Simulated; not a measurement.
# Heat capacity of LaBi from its phonons

LaBi in the cubic space group Fm3̄m, a = 6.557 Å. The phonons behind the curve were computed with PBEsol by density-functional perturbation theory on 4 × 4 × 4 wavevectors (a plane-wave cutoff of 420 eV and 12 × 12 × 12 k-points), at the computed lattice constants.

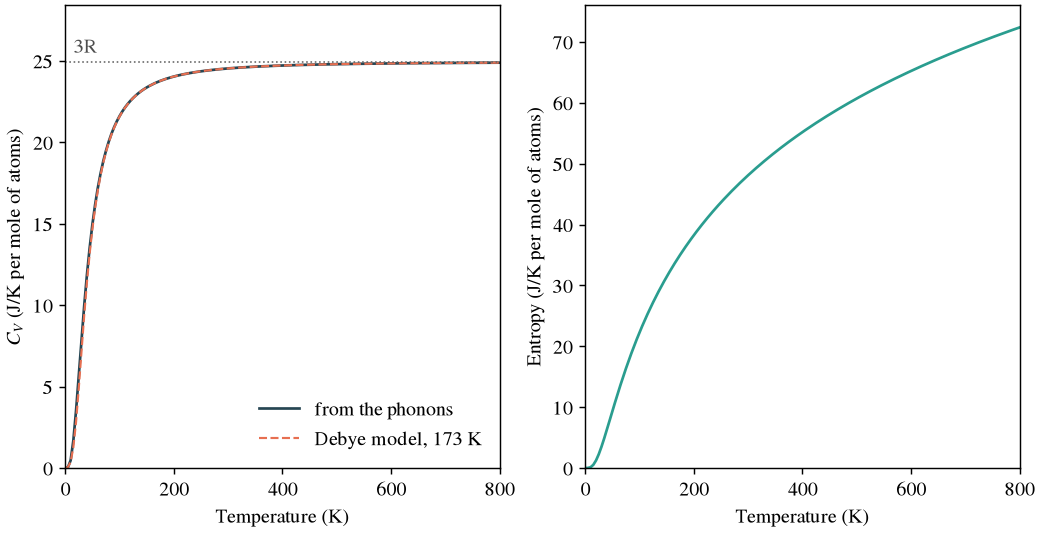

At 300 K the heat capacity is 24.5 J/K per mole of atoms, 98 % of the classical 3R = 24.9. Half of 3R is reached at 42 K and 90 % at 118 K. The highest phonon frequency is 138 cm⁻¹, which corresponds to 199 K: far below that temperature the stiffest modes are hardly excited. The dashed line is a Debye model with 173 K, taken from the second moment of the spectrum. It departs most near 25 K, where it is 0.8 J/K lower than the sum over the computed modes. The vibrational entropy at 300 K is 48.1 J/K per mole of atoms. All of this is harmonic, at constant volume.

Measured cost: 7 min on 4 threads of Arm Neoverse V2, shared host (DFPT phonons, PBEsol, LaBi, 2 atoms, k-mesh 12×12×12, cutoff 420 eV, q-mesh 4×4×4).
